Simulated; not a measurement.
# KI: thermal expansion from first principles

KI, cubic, space group Fm3̄m (No. 225), a = 6.817 Å. Computed with LDA phonons in the quasi-harmonic approximation.

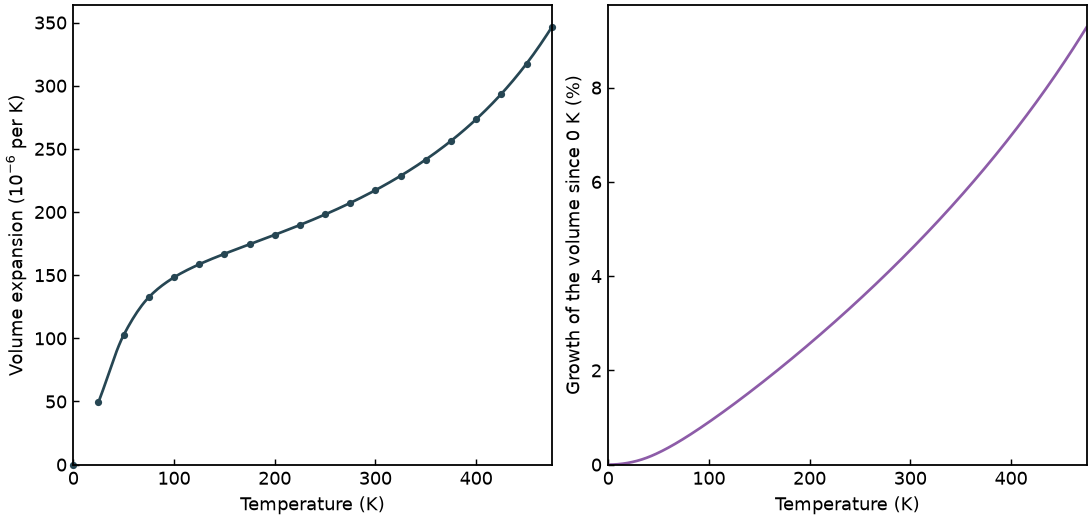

At 300 K the volume grows by 217.3 × 10⁻⁶ per kelvin, which is 72.4 × 10⁻⁶ for a length. From 0 to 475 K the volume grows by 9.28 % in all. These are quasi-harmonic values: phonons at several volumes, no other anharmonic effects.

Wall times in the study that this comes from, which may hold more runs than are used here (unnamed code, LDA, KI, 2 atoms), all on 8 threads of Arm Neoverse V1, shared host:

| run | k-mesh | cutoff | q-mesh | runs | wall time |
| --- | --- | --- | --- | --- | --- |
| SCF | 4×4×4 | 420 eV | – | 1 | 0.38 s |
| cell relaxation | 6×6×6 | 420 eV | – | 2 | 0.81 to 1.9 s each |
| cell relaxation | 8×8×8 | 420 eV | – | 1 | 1.9 s |
| DFPT phonons and thermal expansion | 8×8×8 | 487.2 eV | 1×1×1 | 1 | 54 s |
